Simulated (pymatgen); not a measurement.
# InSe in two crystal structures

InSe is shown here in two structures: trigonal R3m with a = 4.000 Å and c = 25.320 Å, and monoclinic C2/m with a = 11.736 Å, b = 4.110 Å, c = 4.610 Å and β = 110.3°. Both patterns are computed, not measured: kinematic X-ray intensities for Cu Kα₁ radiation (1.5406 Å) from 5° to 60°, with B factors of 0.7 to 0.8 Å² and neutral spherical atoms. Lines under 2 % of the strongest are left out.

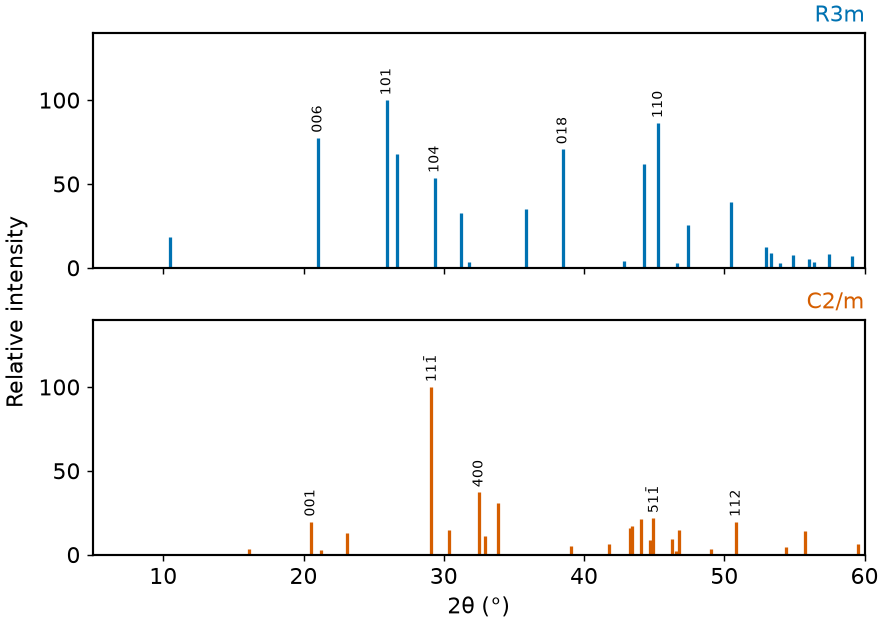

A line at 25.94° (100 %) points to R3m: C2/m has none within 0.6° of it. A line at 32.51° (37 %) points to C2/m: R3m has none within 0.6° of it. The R3m form takes 29.2 Å³ an atom, the C2/m form 26.1 Å³. The simulation doesn't tell which of the two is stable.

What the underlying runs cost (pymatgen, X-ray powder pattern, InSe): 2 runs, 1.6 s each, on 1 thread of Arm Neoverse V1, shared host.
